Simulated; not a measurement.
## Geometry relaxation of Si16Cl (part 1 of 4)

- system: Si16Cl (slab, 17 atoms in the cell)
- method: DFT PBE, scalar-relativistic, plane waves, PAW, PAW set soft_1, spin-polarised

The structure derives from a Materials Project entry. The input holds or restrains some coordinates. Forces given for the steps count only the free coordinates. Figures and captions count atoms from 1; the log counts them from 0 in places.

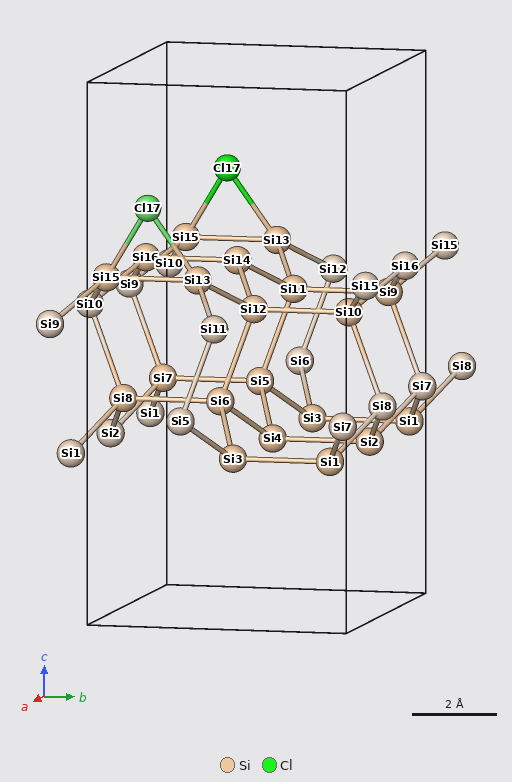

*The input geometry (ball-and-stick view of the cell of the calculation, with the vacuum cut short, seen slightly off an axis; neighbours outside the cell are drawn fainter; atoms are numbered from 1 in the order of the input). An atom can appear more than once, as a periodic image.*

Near neighbours in the periodic cell (some may lie outside the picture): Si has 3 Si at 2.24 to 2.38 Å; Si has 4 Si at 2.31 to 2.38 Å; Si has 1 Cl at 2.17 to 2.23 Å and 3 Si at 2.24 to 2.31 Å; Cl has 2 Si at 2.17 to 2.23 Å.

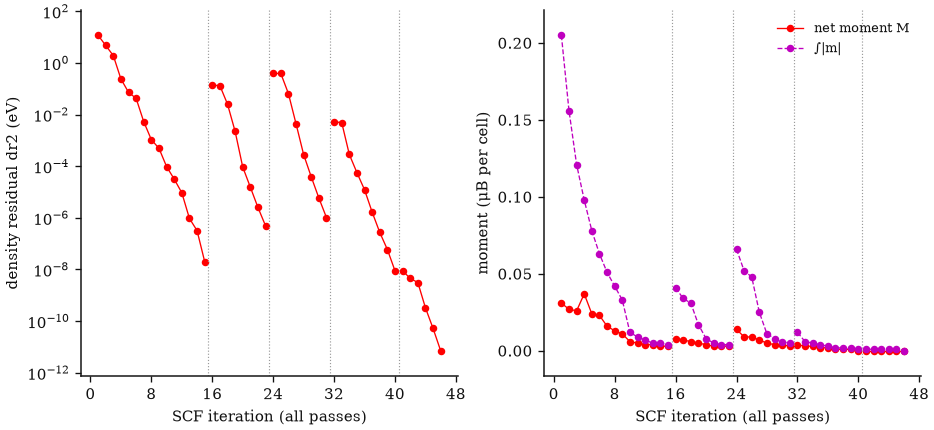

*Convergence of the self-consistent field: density residual dr2 and magnetic moment against the SCF iteration. The dotted lines part the SCF passes of the relaxation: geometry steps, rejected trials and re-solves on a re-selected basis.*

The 5 passes take 6 to 15 iterations each, 46 in all. The net moment stays at 0.0 μB per cell, and ∫|m| falls to zero.

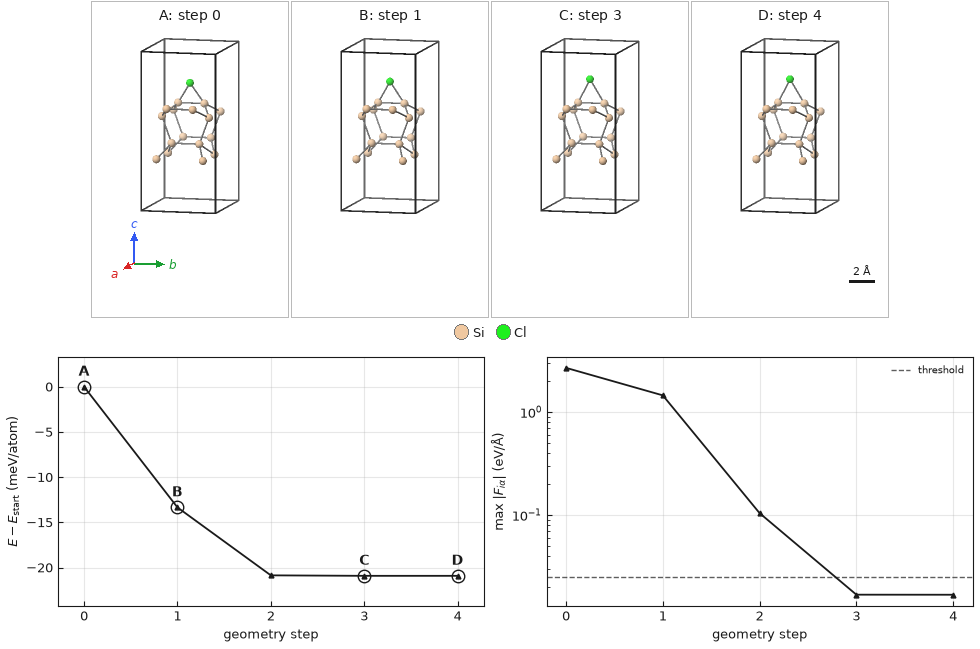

*Frames of the restrained relaxation (ball-and-stick view of the cell of the calculation, with the vacuum cut short (origin shifted), seen slightly off an axis) above the curves, on which the letters mark them (the first geometry is step 0 here and step 1 in the log).*

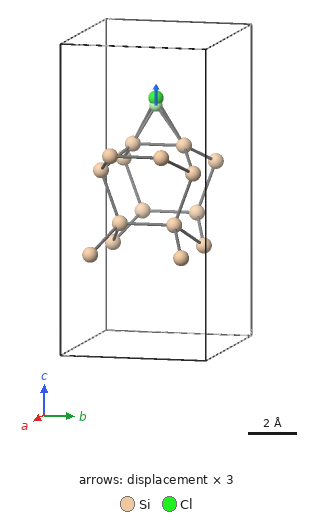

*Start (faint) and end (solid) with the displacements as blue arrows, magnified 3 times (ball-and-stick view of the cell of the calculation, with the vacuum cut short (origin shifted), seen slightly off an axis).*

Cl17 moves most: 0.31 Å. Si stays in place. The lattice vectors keep their values. Among the contacts that change: Si13–Cl17 2.168 → 2.427 Å, Si15–Cl17 2.228 → 2.481 Å. Among the angles that change: Si13–Cl17–Si15 61.3° → 54.3°, Si13–Si15–Cl17 58.0° → 61.6°, Si15–Si13–Cl17 60.7° → 64.1°. The energy falls by 20.9 meV per atom in 4 geometry steps. The largest force component goes from 2.7 to 0.017 eV/Å. (Atoms are counted from 1 in the order of the input.)

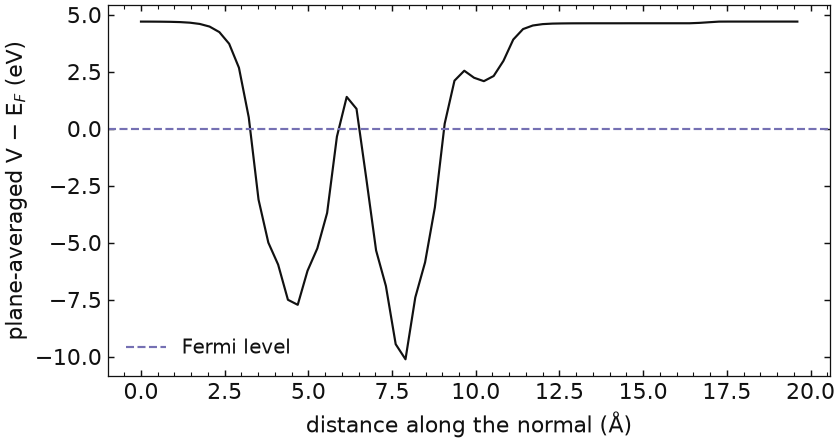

*Plane average of the electrostatic potential energy of an electron across the cell, from the Fermi level.*

The vacuum level lies 4.63 eV above the Fermi level on the upper side and 4.71 eV on the lower.

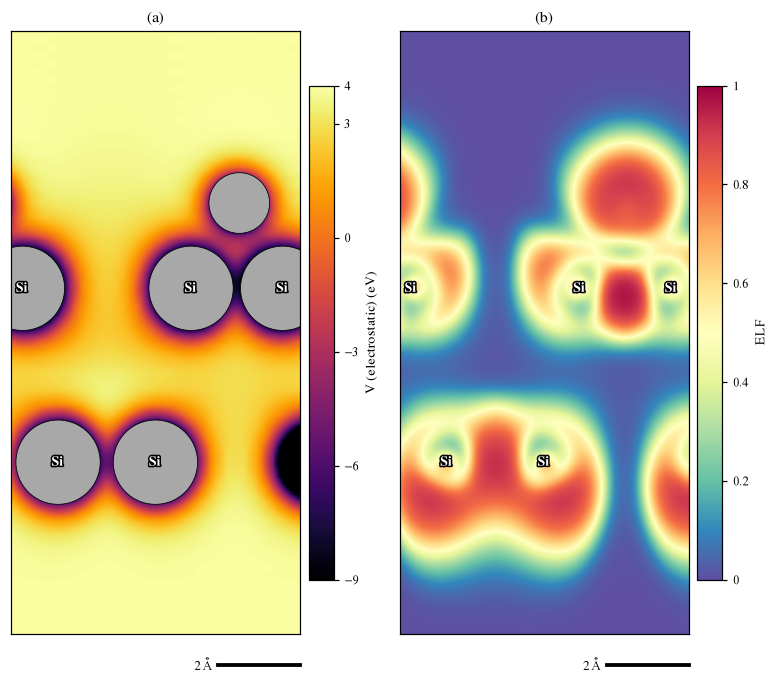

*(a) electrostatic potential energy of an electron; (b) electron localisation function on the (100) plane of the calculation cell, a cut from vacuum to vacuum. Grey discs, where drawn, cover atomic cores.*

The section cuts through Si sites. In a PAW calculation such maps are meaningful between the atoms, not at the nuclei.

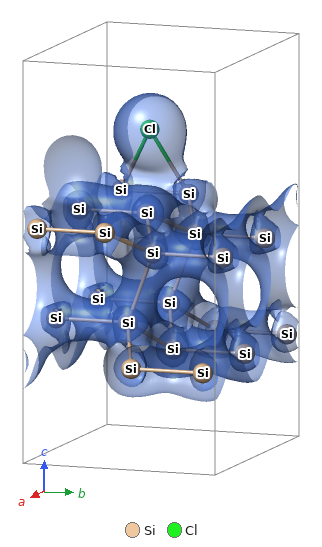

*Isosurface of the valence electron density at 0.3 e/Å³ (blue), seen slightly off an axis. Sticks mark near contacts.*

At this value the density is joined into sheets; it holds about 50 % of the electrons treated as valence. On the grid the lowest density along these lines, outside the cores, is 0.61 e/Å³ (Si–Si, 2.24 Å), 0.34 e/Å³ (Si–Cl, 2.43 Å), 0.54 e/Å³ (Si–Si, 2.31 Å) and 0.52 e/Å³ (Si–Si, 2.36 Å).

The input and output of the run follow.

## Input file
```yaml
crystal:
  lattice:
    - [7.7021643869, 0.0, 0.0]
    - [0.0, 6.3646811531, 0.0]
    - [0.0, 0.0, 19.7525435111]
  atoms:
    - { symbol: Si, position: [0.0, 0.9370679262, 0.2025055658] }
    - { symbol: Si, position: [0.5, 0.9370679262, 0.2025055658] }
    - { symbol: Si, position: [0.0, 0.5629320738, 0.2025055658] }
    - { symbol: Si, position: [0.5, 0.5629320738, 0.2025055658] }
    - { symbol: Si, position: [0.25, 0.4370679262, 0.258787516] }
    - { symbol: Si, position: [0.75, 0.4370679262, 0.258787516] }
    - { symbol: Si, position: [0.25, 0.0629320738, 0.258787516] }
    - { symbol: Si, position: [0.75, 0.0629320738, 0.258787516] }
    - { symbol: Si, position: [0.25, 0.9333044689, 0.3720589473] }
    - { symbol: Si, position: [0.75, 0.9333044689, 0.3720589473] }
    - { symbol: Si, position: [0.25, 0.5666955311, 0.3720589473] }
    - { symbol: Si, position: [0.75, 0.5666955311, 0.3720589473] }
    - { symbol: Si, position: [0.0, 0.4259907554, 0.4177964983] }
    - { symbol: Si, position: [0.5, 0.4259907554, 0.4177964983] }
    - { symbol: Si, position: [0.0, 0.0740092446, 0.4177964983] }
    - { symbol: Si, position: [0.5, 0.0740092446, 0.4177964983] }
    - { symbol: Cl, position: [0.0833333333, 1.2593240887, 0.5078090497], spin: 1.0 }
basis:
  ecutwfc: 420
kpoints:
  mp_grid: { grid: [4, 4, 1] }
hamiltonian:
  xc: pbe
  pseudopotentials: { kind: paw, paw: { folder: soft_1 } }
scf:
  occupations: { method: gaussian, width: 0.05 }
output:
  forces: true
  eigenvalues: true
  populations: true
  write_density: true
  write_potential: true
  elf: true
  volumetric_format: npy
magnetization:
  spin_polarized: true
relax:
  adjacent_minimum: "off"
  f_tol: 0.025
  max_steps: 16
  constraints:
    - { sites: [0, 1, 2, 3, 4, 5, 6, 7, 8, 9, 10, 11, 12, 13, 14, 15] }
    - { sites: [16], fix: xy }
efield:
  axis: 3
  dipole_correction: true
  ramp_width: 0.04
```

Run as:
```bash
dft run input.yaml --threads 4 --pin off --max-ram 12288MiB --backend cpu --events-out ev --progress --plain --runs-dir out
```

## The program's output
```
Engine: dft, aarch64-unknown-linux-gnu
Pseudopotentials: kind: paw
Pseudopotential: Si, paw, valence charge 4, recommended cutoff 420 eV (normal), [file]
Pseudopotential: Cl, paw, valence charge 7, recommended cutoff 420 eV (normal), [file]
Functional definition: PBE
  parameter kappa = 0.804
  parameter beta = 0.06672455060314922
  exchange = pbe_x(kappa = kappa, mu = beta*pi^2/3)
  correlation = pbe_c(beta = beta)
Crystal: 17 atoms, lattice volume = 968.306 Å³
Basis set: ecut = 420 eV, 18943 PW (Γ), exchange–correlation on 108×90×270 points (8 copies of the dense FFT grid, shifted against one another)
Bands: 53, of which v1, the nominal top of the filled ones, is band 36 counted from 1 (35 counted from 0)
Symmetry: 1 space group operations
k-points: 10 of 16 (time reversal used)
Non-local potential: Si, projectors of the file, l = 0: 2, l = 1: 2, l = 2: 1
Non-local potential: Cl, projectors of the file, l = 0: 2, l = 1: 2, l = 2: 1
PAW form: soft (Blöchl's): semilocal exchange-correlation on the pseudo side does not see the compensation charge
PAW one-centre angular grid: Si, 110 points (default); XC on 64 Gauss nodes
PAW one-centre angular grid: Cl, 110 points (default); XC on 64 Gauss nodes
Initial density: superposition of atomic densities (neutral atoms: chi_scale 0, normalization atom)
Starting moments: Σ|m| = 1 μB on 1 of 17 sites
Initial wavefunctions: pseudopotential atomic-orbital guess
Functional: x = pbe(κ = 0.804, μ = 0.2195149727645171), c = pbe(β = 0.06672455060314922)
```

Timing: the PBE relaxation behind this (17 atoms in its input) needed 3.6 min of wall time on 4 threads of Arm Neoverse V1, with a peak memory of 1.9 GiB. The host was shared, and the program was a development build.
